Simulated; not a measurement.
# Phonon-limited resistivity of Te2Pt (P-3m1), part 2 of 4

Question: is the lattice of Te2Pt (P-3m1) stable, and if so, what are its coupling constant and resistivity?

DFT PBE, scalar-relativistic, plane waves, PAW.

So far. Step 2 (Rough relaxation): The largest force is now 0.016 eV/Å and the largest stress component 0.16 GPa. Step 3 (Relaxing cell and atoms): The largest force is now 1.1e-4 eV/Å and the largest stress component 0.0026 GPa. The relaxed cell has a = 4.091, c = 5.354 Å (conventional setting).

## Step 4: Tight relaxation

Residual forces and stress shift phonon frequencies, so the cell is relaxed again, with tight thresholds and the mesh and smearing of this input.

Contents of input.yaml:

```yaml
crystal:
  lattice:
    - [4.0913762868, 0.0, 0.0]
    - [-2.0456881434, 3.5432358008, 0.0]
    - [0.0, 0.0, 5.3535152543]
  atoms:
    - { symbol: Te, position: [0.3333333333, 0.6666666667, 0.2543355889] }
    - { symbol: Te, position: [0.6666666667, 0.3333333333, 0.7456644111] }
    - { symbol: Pt, position: [0.0, 0.0, 0.0] }
kpoints:
  mp_grid: { grid: [9, 9, 6] }
hamiltonian:
  xc: pbe
scf:
  occupations: { method: methfessel_paxton, width: 0.2 }
output:
  forces: true
  stress: true
  eigenvalues: true
relax:
  adjacent_minimum: "off"
  f_tol: 0.001
  max_steps: 60
  cell: { stress_tol: 0.01 }
```

Started as:

```bash
$ dft run input.yaml --threads 4 --pin off --max-ram 10240MiB --backend cpu --events-out ev --progress --plain --runs-dir out
```

Numbers of over 12 decimals in the logs are rounded to 6 here.

What it wrote:

```text
[the first part of the log is left out]
  E_vxc        = -511.641933  (∫ρ·V_xc dr)
  E_paw        = -18779.098701  (= ΣΔE_a)
  E_vpaw       = -1049.261858  (= ΣTr[D̂ρ^β])
  E_aug_tail   = -0.000119  (compensation charges beyond the density's cutoff)
  E_ewald      = -5539.589902
  E_smearing   = -0.000944  (= −TS)
  E_closure    = -0.000000  (closes the sum)
  Σ components = -26484.100535   (vs F -26484.100535, Δ=0.00e0)
--- Forces (eV/Å), atoms counted from 1 ---
  atom   1  Te    -0.00000000     0.00000000     0.00008611
[...]
0.000000       0.001675       0.000000
       -0.000000       0.000000      -0.001803
  P = ⅓ Tr σ = 0.0005 GPa (0.005 kbar)
--- Band table (eV; the first three rows and the last of 62) ---
[...]
--- Relaxed structure (3 steps of the walk, 2 accepted, 1 SCFs on fresh bases) ---
[...]
cell:  # Å, volume = 77.6200 Å³
    - [4.091717, 0.0, 0]
    - [-2.045859, 3.543531, 0]
    - [0, 0, 5.353422]
  atoms:
    - { symbol: Te, position: [0.333333, 0.666667, 0.254241] }
    - { symbol: Te, position: [0.666667, 0.333333, 0.745759] }
    - { symbol: Pt, position: [0, 0, 0] }
```

Run time: 4.7 s. Hardware: 4 threads of Intel Xeon 6975P-C (Granite Rapids), shared host; peak memory 0.54 GiB; 17 s of CPU time.

Little changed from the start: no atom moved by 0.005 Å and no cell edge by 0.1 %.

Numbers from this step:

* pressure: 5.16e-4 GPa

The largest force is now 8.6e-5 eV/Å and the largest stress component 0.0018 GPa, small enough for phonons.

## Step 5: Lattice stability: q 2×2×2, k 4×4×4

Couplings are defined for a stable lattice alone, so phonons come first.

Contents of input.yaml:

```yaml
crystal:
  lattice:
    - [4.09171744, 0.0, 0.0]
    - [-2.04585872, 3.5435312481, 0.0]
    - [0.0, 0.0, 5.3534220142]
  atoms:
    - { symbol: Te, position: [0.3333333333, 0.6666666667, 0.2542407917] }
    - { symbol: Te, position: [0.6666666667, 0.3333333333, 0.7457592083] }
    - { symbol: Pt, position: [0.0, 0.0, 0.0] }
kpoints:
  mp_grid: { grid: [4, 4, 4] }
hamiltonian:
  xc: pbe
scf:
  occupations: { method: methfessel_paxton, width: 0.2 }
output:
  eigenvalues: true
phonons:
  method: dfpt
  qmesh: [2, 2, 2]
  temperatures: { t_max: 1000, t_step: 50 }
  qpath:
    path:
      - [[0.0, 0.0, 0.0], [0.5, 0.0, 0.0], [0.33333333, 0.33333333, 0.0], [0.0, 0.0, 0.0], [0.0, 0.0, 0.5], [0.5, 0.0, 0.5], [0.33333333, 0.33333333, 0.5], [0.0, 0.0, 0.5]]
      - [[0.5, 0.0, 0.5], [0.5, 0.0, 0.0]]
      - [[0.33333333, 0.33333333, 0.5], [0.33333333, 0.33333333, 0.0]]
    npoints: 10
```

What it wrote:

```text
Warning: phonons: the dynamical matrix that this run interpolates holds no multipole term above the dipole-dipole one, and a site of this crystal is no centre of inversion, so its interpolated transverse optical and acoustic branches and sound speeds can stay off near Gamma, and the density of states and the thermodynamics with them. What a run solves at a wave vector of phonons.qpoints, Gamma apart, where the deck admits one, is free of this, and under fd what a larger phonons.supercell samples
[...]
Crystal: 3 atoms, lattice volume = 77.620 Å³
Basis set: ecut = 420 eV, 1553 PW (Γ), exchange–correlation on 60×60×72 points (8 copies of the dense FFT grid, shifted against one another)
Bands: 30, of which v1, the nominal top of the filled ones, is band 25 counted from 1 (24 counted from 0)
Symmetry: 12 space group operations
k-points: 13 of 64
[...]
SCF iter   1: F=—  HF=-26484.124755 eV  |F-HF|=—  |Δ(HF+E_count)|=         —  Δρ=3.62e-3  dr2=1.22e-2  ethr=1.77e-3  ⟨swp⟩=6.1  Hψ=1623  notcnv=0
[...]
SCF iter   9: F=-26484.121999 eV  HF=-26484.121999 eV  |F-HF|=1.09e-11  |Δ(HF+E_count)|=  3.64e-12  S|Δr|=    0.00e0  Δρ=3.45e-8  dr2=9.58e-13  ethr=1.00e-12  ⟨swp⟩=8.6  Hψ=1969  notcnv=0
SCF 1 converged in 9 iterations: F = -26484.121999 eV  dr2 = 9.58e-13
[...]
SCF iter   1: F=—  HF=-26484.121997 eV  |F-HF|=—  |Δ(HF+E_count)|=         —  Δρ=5.67e-7  dr2=4.05e-10  ethr=1.77e-7  ⟨swp⟩=3.8  Hψ=2629  notcnv=0
eigensolver tolerance schedule: the retry pair's looser diagonalisation over-reported the residual by 218301.11 of it (diagonalisation noise at an unbounded share of the residual, at the tolerance the schedule requests for it); recorded, not acted on — ethr = c·dr2/N_el stays at c = 1.0e-1
[...]
SCF iter   2: F=—  HF=-26484.121999 eV  |F-HF|=—  |Δ(HF+E_count)|=   2.33e-6  S|Δr|=    0.00e0  Δρ=6.77e-7  dr2=6.83e-10  ethr=1.00e-12  ⟨swp⟩=4.0  Hψ=1148  notcnv=0
[...]
SCF iter   7: F=-26484.121999 eV  HF=-26484.121999 eV  |F-HF|=0.00e0  |Δ(HF+E_count)|=  3.64e-12  S|Δr|=    0.00e0  Δρ=3.02e-8  dr2=1.23e-12  ethr=1.00e-12  ⟨swp⟩=2.2  Hψ=1013  notcnv=0
SCF 2 converged in 7 iterations: F = -26484.121999 eV  dr2 = 1.23e-12
phonons: the bands overlap, so this run is a metal and interpolates without the dipole-dipole term. If the crystal is really an insulator or semiconductor, its LO-TO splitting is missing
NSCF: frozen V_eff on 13 k-points
[...]
DFPT response loops at q = (0, 0, 0) (fractional): preconditioner auto → Kerker (q_TF=auto, 2.535 Å⁻¹) (partly filled bands, converged f_vac=0.018); β = 1.00, the filter's whole step (`scf.mixing.beta` (0.50) is not read by the response loops under this deck's `scf.mixing.preconditioner`; to damp them name `kerker` or `kerker_dos`, under which they read `scf.mixing.beta`, and type it under 1.00, their step now; both keys bind the ground state too); Broyden in place of MSR1
[...]
SCF converged after 9 iterations
Stability not checked: this state was not tested for a lower state beside it, because cold or Methfessel-Paxton smearing, or corrected tetrahedra, fill the levels in a way that the test cannot read (fill_not_monotonic; see scf.lower_state_search)
Free energy (F): -26484.121999 eV
[...]
Internal energy: -26484.122619 eV  (E = F + TS)
E sigma→0 (E₀):  -26484.122154 eV
Entropy (-TS):   0.000619 eV (0.206 meV/atom)
Fermi energy:    12.773706 eV
[...]
--- Band table (eV; the first three rows and the last of 13) ---
  k-point 0: bands = [... 21 lower, 10.1581, 12.2298, 12.2298, 13.7693, 13.7693, 14.0203, 15.5978, 16.6638, ... 1 higher]
  k-point 1: bands = [... 21 lower, 10.2267, 11.8992, 11.8992, 12.6876, 14.2855, 14.2855, 16.0716, 17.5705, ... 1 higher]
  k-point 2: bands = [... 21 lower, 10.5198, 11.2126, 11.6478, 11.6478, 14.7984, 14.7984, 16.8597, 17.8532, ... 1 higher]
  k-point 12: bands = [... 21 lower, 9.4748, 9.9696, 10.1133, 10.6094, 14.4180, 14.6007, 17.5218, 18.4778, ... 1 higher]
--- Phonons (Γ-DFPT): 4 representative perturbations + reference (Σ response iterations 12) ---
  ASR residual: 3.325e-5 → 0.000e0 eV/Å²; symmetrization residual: 4.170e-5 eV/Å²
  ASR residual per site (eV/Å²): 3.33e-5 3.33e-5 7.78e-6
  Γ frequencies (cm⁻¹): 0.00 0.00 0.00 101.73 101.73 141.85 154.11 159.35 159.35
--- Phonons (arbitrary-q DFPT): 4 irreducible q on the 2×2×2 mesh ---
  q = [0.0000, 0.0000, 0.0000] (star 1, of the zone-centre solve; hermiticity 8.08e-6, symmetrization 3.45e-12): -0.00 -0.00 0.00 101.73 101.73 141.85 154.11 159.35 159.35
  q = [0.0000, 0.0000, -0.5000] (star 1, 4 solved perturbations in 74 linear systems a pass and spin channel, the states on 24 of 64 k-point pairs; hermiticity 6.83e-5, symmetrization 3.33e-5): 30.71 30.71 43.57 115.16 115.16 141.85 161.05 166.17 166.17
  q = [0.0000, -0.5000, 0.0000] (star 3, 6 solved perturbations on 24 of 64 k-point pairs; hermiticity 9.09e-6, symmetrization 2.32e-13): 61.44 75.31 98.75 106.84 111.55 140.36 146.31 154.61 162.27
[...]
sum rule: each row above includes the acoustic sum rule's correction from the zone centre's row sums; it moved no ω² by more than (0.27 cm⁻¹)²
  mesh force constants: q→R imaginary residual 2.30e-17; ASR residual 3.325e-5 → 0.000e0 eV/Å²; symmetrization residual 6.217e-15 eV/Å²
  interpolated dispersion: 93 rows × 9 modes
  density of states and harmonic sums: on the 18×18×12 q-mesh, interpolated from the force constants of a 2×2×2 supercell (no non-analytic term)
  largest difference from the sums on the solved wave vectors: F 1.01e-1 eV, S 1.33e-4 and C_V 3.22e-5 eV/K
  zero-point energy: 0.063765 eV/cell   skipped modes (ω ≤ 0): 3   left out of the sums: 8.57e-5 of the cell's modes: C_V's classical limit lies that fraction below 3 k_B per atom; for a crystal, a wire or a layer, F and S can be off by more, and a phonons.interpolated_qmesh denser along its periods is the remedy for the sampling
```

Wall time 20 s (4 threads); peak memory 0.66 GiB.

The column dr2 measures how far the density is from self-consistency, as an energy; F and HF (Harris–Foulkes) agree once it is small.

Numbers from this step:

```
zero point energy                                                              : 0.06377 eV/cell
share of imaginary modes in the plain interpolation between solved wavevectors : 0
highest frequency, solved or plainly interpolated                              : 166.2 cm⁻¹
Debye temperature (second moment)                                              : 225 K
```

Solved on the 2×2×2 mesh alone; all other wavevectors are interpolated. The phonon branches at the labelled points (cm⁻¹):

```
    point  branch 1  branch 2  branch 3  branch 4  branch 5  branch 6  branch 7  branch 8  branch 9
        Γ         0         0         0       102       102       142       154       159       159
        M        61        75        99       107       112       140       146       155       162
        K        77        97        97       106       106       135       149       157       157
        Γ         0         0         0       102       102       142       154       159       159
        A        31        31        44       115       115       142       161       166       166
        L        64        68        95       109       115       144       149       155       160
        H        71       104       104       106       106       138       145       153       153
        A        31        31        44       115       115       142       161       166       166
jump to L        64        68        95       109       115       144       149       155       160
        M        61        75        99       107       112       140       146       155       162
jump to H        71       104       104       106       106       138       145       153       153
        K        77        97        97       106       106       135       149       157       157
```

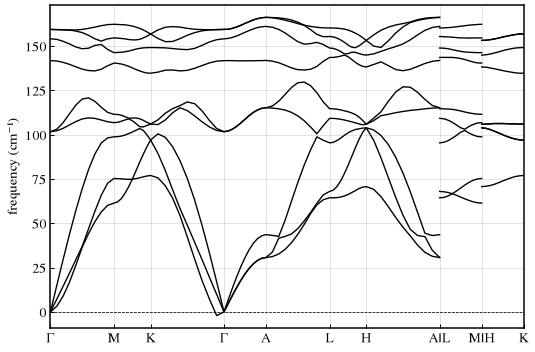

Phonon branches along the path.

Lowest modes at the softest wavevector of the mesh. Modes at q = (0.000, 0.000, 0.500), with each element's share of the kinetic energy:

```
mode  frequency (cm⁻¹)  Te %  Pt %
   1              30.7    55    45
   2              30.7    55    45
   3              43.6    54    46
   4             115.2   100     0
   5             115.2   100     0
   6             141.9   100     0
```

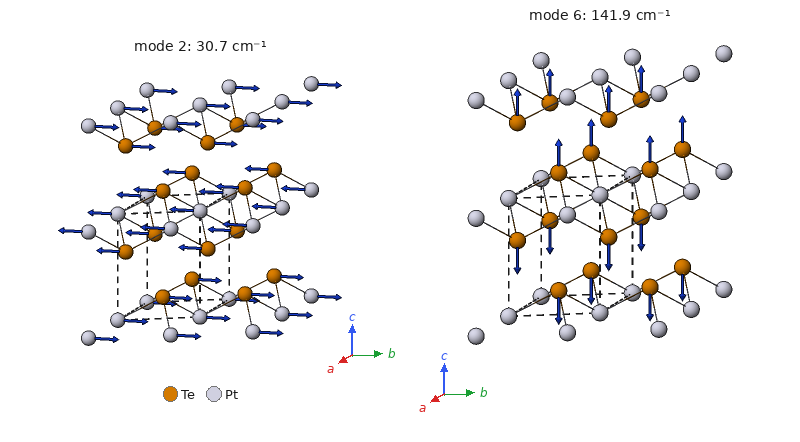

Displacement patterns of modes 2 and 6 at q = (0.000, 0.000, 0.500); arrows are exaggerated. Bonds to atoms that aren't drawn are left out. 2×2×2 cells are drawn. Some periodic images of atoms are drawn too.

Among the solved wavevectors the lowest mode, translations apart, is 30.7 cm⁻¹, so these are real on this k mesh.

[end of part 2 of 4]

[Logs are printed without paths, hosts, clocks, repeated set-up lines and the standing remarks that a program may print on its own settings, such as how far it seeks lower states.]

[Hosts, paths, dates, database ids (printed as entryN), source tags and the programs' standing remarks are cut or masked in the printed files.]
